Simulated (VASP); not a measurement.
# NbCrP: structure and properties in VASP, part 3 of 5

How well does r2SCAN reproduce what experiment finds for NbCrP? The cell is relaxed first, and properties follow on it. The start is a computed cell from the Materials Project.

VASP 6.6.1; r2SCAN, spin-polarised from a ferromagnetic start; plane waves and PAW (Nb_sv, Cr_pv, P).

Still holding for the runs below: The magnetic state follows from one typed start and may not be the lowest. The k-mesh is coarse for a metal.

So far, moment of the cell, from the last line of the log (μB): step 2 (relaxing cell and atoms (r2SCAN)) 7.60. The relaxed cell has a, b, c = 6.266, 3.522, 7.397 Å (conventional setting).

**4. Single point with fields (r2SCAN)**

The relaxed cell gets a fresh self-consistent run, on a basis set for its own volume, to fix the density and to check the remaining stress.

Input file INCAR:

```
SYSTEM = NbCrP
PREC = Accurate
ENCUT = 400
EDIFF = 1E-06
NELM = 100
ISMEAR = 0
SIGMA = 0.05
LREAL = .FALSE.
ALGO = Normal
METAGGA = R2SCAN
LASPH = .TRUE.
NBANDS = 87
ISPIN = 2
MAGMOM = 0 0 0 0 3 3 3 3 0 0 0 0
LMAXMIX = 4
LORBIT = 11
LWAVE = .FALSE.
LCHARG = .TRUE.
ISIF = 2
LELF = .TRUE.
LVHAR = .TRUE.
```

Input file POSCAR:

```
NbCrP
1.0
    6.2657720832      0.0000000000      0.0000000000
    0.0000000000      3.5223933373      0.0000000000
    0.0000000000      0.0000000000      7.3974006555
Nb Cr P
4 4 4
Direct
    0.5307473135      0.2500000000      0.8269098916
    0.0307473135      0.2500000000      0.6730901084
    0.9692526865      0.7500000000      0.3269098816
    0.4692526865      0.7500000000      0.1730901184
    0.3570116080      0.7500000000      0.5624390798
    0.1429883920      0.2500000000      0.0624390798
    0.8570116080      0.7500000000      0.9375609202
    0.6429883920      0.2500000000      0.4375609202
    0.2688433390      0.2500000000      0.3704867947
    0.7688433390      0.2500000000      0.1295132053
    0.7311566610      0.7500000000      0.6295132053
    0.2311566610      0.7500000000      0.8704867947
```

Input file KPOINTS:

```
Automatic mesh
0
Gamma
4 6 3
0 0 0
```

The projector-augmented-wave data sets are Nb_sv, Cr_pv and P (PBE family, release 64).

Started as:

```
mpirun -np 8 vasp_std
```

The program printed:

```text
[banner, memory and clock lines left out]
running    8 mpi-ranks, on    1 nodes
 distrk:  each k-point on    8 cores,    1 groups
 distr:  one band on    1 cores,    8 groups

 POSCAR found type information on POSCAR NbCrP
 POSCAR found :  3 types and      12 ions
 [... a notice as in an earlier step ...]

 [... a notice as in an earlier step ...]

 LDA part: xc-table for (None), standard interpolation
|                                                                             |
|           W    W    AA    RRRRR   N    N  II  N    N   GGGG   !!!           |
|           W    W   A  A   R    R  NN   N  II  NN   N  G    G  !!!           |
|           W    W  A    A  R    R  N N  N  II  N N  N  G       !!!           |
|           W WW W  AAAAAA  RRRRR   N  N N  II  N  N N  G  GGG   !            |
|           WW  WW  A    A  R   R   N   NN  II  N   NN  G    G                |
|           W    W  A    A  R    R  N    N  II  N    N   GGGG   !!!           |
|                                                                             |
|     The number of bands has been changed from the values supplied in        |
|     The orbitals not found in the WAVECAR file will be initialized with     |
|     random numbers, which is usually adequate. For correlated               |
|     calculations, however, you should redo the groundstate calculation.     |
|     I found NBANDS = 87. Now, NBANDS = 88.                                  |
|                                                                             |

 POSCAR, INCAR and KPOINTS ok, starting setup
 FFT: planning ... GRIDC
 FFT: planning ... GRID_SOFT
 FFT: planning ... GRID
 WAVECAR not read
 entering main loop
       N       E                     dE             d eps       ncg     rms          rms(c)
DAV:   1     0.130662847204E+04    0.13066E+04   -0.54691E+04  8552   0.128E+03
DAV:   2    -0.113887585286E+03   -0.14205E+04   -0.13579E+04  8456   0.491E+02
DAV:   3    -0.235402318463E+03   -0.12151E+03   -0.11294E+03 12104   0.135E+02
DAV:   4    -0.248125693747E+03   -0.12723E+02   -0.12407E+02 13480   0.352E+01
DAV:   5    -0.248937039143E+03   -0.81135E+00   -0.80292E+00 13952   0.773E+00    0.438E+01
DAV:   6    -0.213942436555E+03    0.34995E+02   -0.83351E+01  9648   0.546E+01    0.357E+01
DAV:   7    -0.206446312897E+03    0.74961E+01   -0.48699E+01 10112   0.484E+01    0.193E+01
DAV:   8    -0.204142740095E+03    0.23036E+01   -0.85656E+00 10296   0.145E+01    0.704E+00
DAV:   9    -0.204543247029E+03   -0.40051E+00   -0.17499E+00 12144   0.481E+00    0.450E+00
DAV:  10    -0.204606865633E+03   -0.63619E-01   -0.55156E-01 10776   0.303E+00    0.192E+00
DAV:  11    -0.204635639589E+03   -0.28774E-01   -0.95697E-02 11520   0.141E+00    0.120E+00
DAV:  12    -0.204640671856E+03   -0.50323E-02   -0.19384E-02 12152   0.470E-01    0.751E-01
DAV:  13    -0.204641236706E+03   -0.56485E-03   -0.35265E-03 11928   0.201E-01    0.358E-01
DAV:  14    -0.204641533784E+03   -0.29708E-03   -0.52333E-04 11896   0.934E-02    0.140E-01
DAV:  15    -0.204641657220E+03   -0.12344E-03   -0.52045E-04 10920   0.827E-02    0.545E-02
DAV:  16    -0.204641666803E+03   -0.95828E-05   -0.56099E-05 12968   0.298E-02    0.230E-02
DAV:  17    -0.204641649621E+03    0.17182E-04   -0.62816E-06  9856   0.102E-02    0.105E-02
DAV:  18    -0.204641652977E+03   -0.33565E-05   -0.14716E-06  7112   0.566E-03    0.439E-03
DAV:  19    -0.204641653085E+03   -0.10802E-06   -0.29210E-07  6232   0.286E-03
   1 F= -.20464165E+03 E0= -.20463889E+03  d E =-.553531E-02  mag=     7.6044
```

Run time: 4 min. Hardware: 8 MPI ranks of AMD EPYC 7R43, shared host; peak memory 1.2 GiB; 32 min of CPU time.

From OUTCAR (step 4):

```text
 Found     24 irreducible k-points:

   k-points           NKPTS =     24   k-points in BZ     NKDIM =     24   number of bands    NBANDS=     88

   NELECT =     120.0000    total number of electrons

 E-fermi :  12.1361

 spin component 1
 k-point     1 :       0.0000    0.0000    0.0000
  band No.  band energies     occupation
    ...
     59      11.1834      1.00000
     60      11.4188      1.00000
     61      11.5279      1.00000
     62      11.6007      1.00000
     63      11.8839      1.00000
     64      12.3376      0.00000
     65      12.5019      0.00000
     66      12.7700      0.00000
     67      12.9666      0.00000
     68      13.0409      0.00000
    ...

 k-point     2 :       0.2500    0.0000    0.0000
  band No.  band energies     occupation
    ...
     60      11.4736      1.00000
     61      11.6020      1.00000
     62      11.6318      1.00000
     63      12.0295      0.99872
     64      12.1176      0.70040
     65      12.2828      0.00002
     66      12.8059      0.00000
     67      12.9905      0.00000
     68      12.9948      0.00000
     69      13.5812      0.00000
    ...

 k-point     3 :       0.5000    0.0000    0.0000
  band No.  band energies     occupation
    ...
     60      11.4503      1.00000
     61      11.5166      1.00000
     62      11.5166      1.00000
     63      11.8482      1.00000
     64      11.8482      1.00000
     65      12.4981      0.00000
     66      12.4981      0.00000
     67      12.7971      0.00000
     68      12.7971      0.00000
     69      13.9961      0.00000
    ...

 k-point     5 :       0.2500    0.1667    0.0000
  band No.  band energies     occupation
    ...
     59      11.3053      1.00000
     60      11.4511      1.00000
     61      11.6704      1.00000
     62      11.7057      1.00000
     63      11.8516      1.00000
     64      12.3390      0.00000
     65      12.5576      0.00000
     66      12.6574      0.00000
     67      12.9134      0.00000
     68      13.0024      0.00000
    ...

  Total        0.0800434      0.1031476      0.0094360      0.0000000      0.0000000      0.0000000
  in kB        0.7854966      1.0122277      0.0925992      0.0000000      0.0000000      0.0000000
  external PRESSURE =       0.6301078 kB  Pullay stress =       0.0000000 kB

 POSITION                                       TOTAL-FORCE (eV/Angst)
 -----------------------------------------------------------------------------------
      3.32554      0.88060      6.11698         0.000903      0.000000     -0.003602
      0.19266      0.88060      4.97912         0.000903     -0.000000      0.003602
      6.07312      2.64180      2.41828        -0.000903      0.000000     -0.003602
      2.94023      2.64180      1.28042        -0.000903     -0.000000      0.003602
      2.23695      2.64180      4.16059        -0.003098      0.000000      0.000824
      0.89593      0.88060      0.46189         0.003098     -0.000000      0.000824
      5.36984      2.64180      6.93551        -0.003098      0.000000     -0.000824
      4.02882      0.88060      3.23681         0.003098     -0.000000     -0.000824
      1.68451      0.88060      2.74064        -0.001878      0.000000     -0.000908
      4.81740      0.88060      0.95806        -0.001878      0.000000      0.000908
      4.58126      2.64180      4.65676         0.001878      0.000000      0.000908
      1.44837      2.64180      6.43934         0.001878      0.000000     -0.000908
 -----------------------------------------------------------------------------------
    total drift:                                0.000240      0.000000     -0.000184

  FREE ENERGIE OF THE ION-ELECTRON SYSTEM (eV)
  ---------------------------------------------------
  free  energy   TOTEN  =      -204.6416530854 eV

  energy  without entropy=     -204.6361177756  energy(sigma->0) =     -204.63888543

[... 16 parts as in an earlier step ...]

[... 3 further parts left out ...]
```

With spin, VASP writes an ELF for each channel.

Numbers from this step:

| Item | Value |
| --- | --- |
| SCF cycles | 19 |
| bands | 88 |
| pressure | 0.06301 GPa |

Valence electrons inside each PAW sphere by angular momentum. Sphere charges, by row:

```csv
atom,s (e),p (e),d (e),tot (e)
Nb1,2.151,6.028,2.466,10.64
Nb2,2.151,6.028,2.466,10.64
Nb3,2.151,6.028,2.466,10.64
Nb4,2.151,6.028,2.466,10.64
Cr5,0.451,6.377,4.322,11.15
Cr6,0.451,6.377,4.322,11.15
Cr7,0.451,6.377,4.322,11.15
Cr8,0.451,6.377,4.322,11.15
P9,0.986,1.551,0,2.537
P10,0.986,1.551,0,2.537
P11,0.986,1.551,0,2.537
P12,0.986,1.551,0,2.537
```

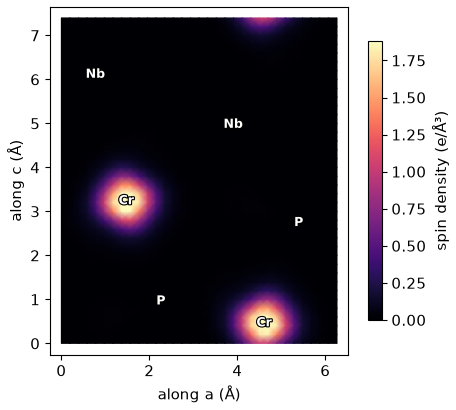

Spin density in the ac plane at fractional y = 0.250, with atoms of Nb and Cr and P within 0.2 Å of it. The map starts off the cell's origin, so that atoms lie inside it.

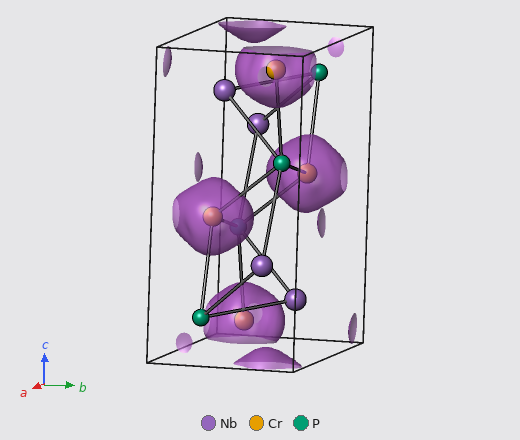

Surface of spin density = 0.14 e/Å³, which holds about 70 % of the integral of its size.

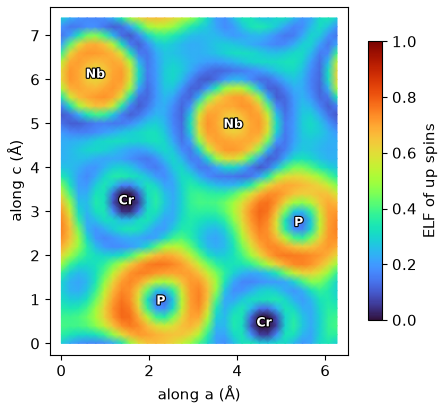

ELF of up spins in the ac plane at fractional y = 0.250, with atoms of Nb and Cr and P within 0.2 Å of it. It is the smooth field of the valence electrons, not physical close to the nuclei. The map starts off the cell's origin, so that atoms lie inside it.

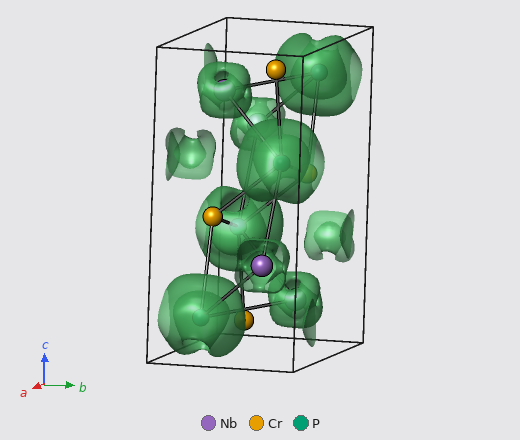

Surface of ELF of up spins = 0.7.

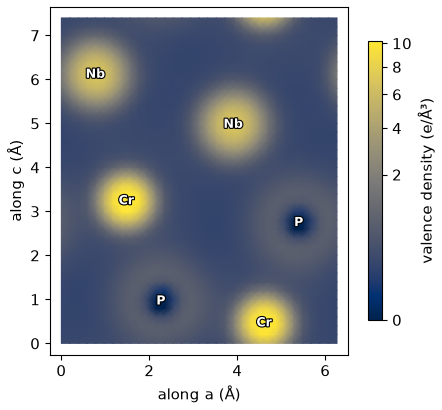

Valence density in the ac plane at fractional y = 0.250, with atoms of Nb and Cr and P within 0.2 Å of it. It is the smooth field of the valence electrons, not physical close to the nuclei. The map starts off the cell's origin, so that atoms lie inside it. The colour scale is stretched toward low values.

In this run the pressure is 0.06 GPa, small enough to go on.

[end of part 3 of 5]

[Lines on the potential files, build, host, timing and source positions are cut from VASP's logs without a mark.]

[Logs are printed without paths, hosts, clocks, repeated set-up lines and the standing remarks that a program may print on its own settings, such as how far it seeks lower states.]

[Hosts, paths, dates, database ids (printed as entryN), source tags and the programs' standing remarks are cut or masked in the printed files.]

[A measured line is paired with the nearest computed mode of its activity, which favours agreement.]

[In band tables of VASP the shares of atoms and orbitals are scaled to a sum of 1 inside the atoms' spheres.]
